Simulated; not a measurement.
# AlNi (Pm-3m): optical mode 2 T1u, doublet against strain, fitted and tested on a withheld row

The database entry behind the starting cell differs from later determinations by our own check (about 0.2 % short), so it need not match the best structure at ambient conditions.

System: AlNi (Pm-3m), 1 Al and 1 Ni in the cell. From the study “AlNi (Pm-3m): modes against biaxial strain in the (001) plane”.

Method: DFT PBEsol, scalar-relativistic, plane waves, PAW; PAW set soft_1. Settings shared by all rows: cutoff 420 eV. These are harmonic frequencies at zero temperature: anharmonic shifts, linewidths and thermal expansion are left out. The runs are without spin polarisation, although the cell has an odd electron count. The PAW files were made for PBE; the program adapts parts of them to the functional of the run, but their partial waves stay those of PBE, an approximation that was not tested in this session. Only the zone centre was solved, so an instability at another wavevector cannot show here.

Optical modes are counted from below at rest and tracked from member to member by their patterns, and modes that stay within 0.3 cm⁻¹ of each other stand once; labels, where given, are those at rest; the edges not held and the atoms are relaxed in each cell; all runs use 16×16×16 k points and Methfessel-Paxton smearing of 0.2 eV.

Results; the value marked ? is withheld:

| strain (%) | optical mode 2 T1u, doublet (cm⁻¹) |
| --- | --- |
| -4 | 304.58 |
| -3 | 306.97 |
| -2 | ? |
| -1 | 305.46 |
| 0 | 302.10 |
| 1 | 297.25 |
| 2 | 292.10 |
| 3 | 286.32 |
| 4 | 279.18 |

Q: What optical mode 2 T1u, doublet should the row at strain = -2 % hold? Fit a suitable law to the other rows.

**Law.** A mode that keeps its pattern shifts smoothly with strain, linearly at first; a cubic holds the slope and its change. In symbols, ω = c0 + c1 x + c2 x² + c3 x³, x in %, with optical mode 2 T1u, doublet in cm⁻¹.

**Fit.** Least squares on 8 rows gives c0 = 302.095, c1 = -3.9279, c2 = -0.63085 and c3 = 0.04806.

| strain (%) | computed | fit | computed − fit |
| --- | --- | --- | --- |
| -4 | 304.58 | 304.637 | -0.057 |
| -3 | 306.97 | 306.903 | 0.067 |
| -1 | 305.46 | 305.344 | 0.116 |
| 0 | 302.10 | 302.095 | 0.005 |
| 1 | 297.25 | 297.584 | -0.334 |
| 2 | 292.10 | 292.100 | 0.000 |
| 3 | 286.32 | 285.931 | 0.389 |
| 4 | 279.18 | 279.366 | -0.186 |

At zero strain the mode shifts by -3.93 cm⁻¹, or -1.3 %, for each percent of strain.

**Prediction.** At strain = -2 % the law predicts 307.043 cm⁻¹. The computed value is 306.91 cm⁻¹, 0.133 below the prediction (under 0.1 % of it). The row lies between fitted rows, so this is an interpolation. The miss is smaller than the rms residual of the fit, 0.200.

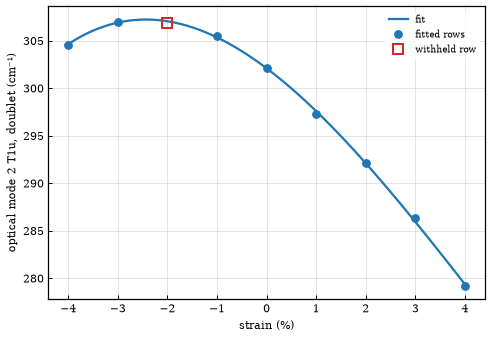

The rows, the fitted law and the withheld row.

Wall times in the study that this comes from, which may hold more runs than are used here (PBEsol, AlNi, 2 atoms, cutoff 420 eV), all on 4 threads of Intel Xeon at 2.50GHz (Skylake/Cascade Lake), shared host:

| run | k-mesh | runs | wall time |
| --- | --- | --- | --- |
| cell relaxation | 14×14×14 | 1 | 6.7 s |
| cell relaxation | 16×16×16 | 9 | 6.8 to 34 s each |
| DFPT phonons | 16×16×16 | 9 | 21 to 60 s each |

[Hosts, paths, dates, database ids (printed as entryN), source tags and the programs' standing remarks are cut or masked in the printed files.]
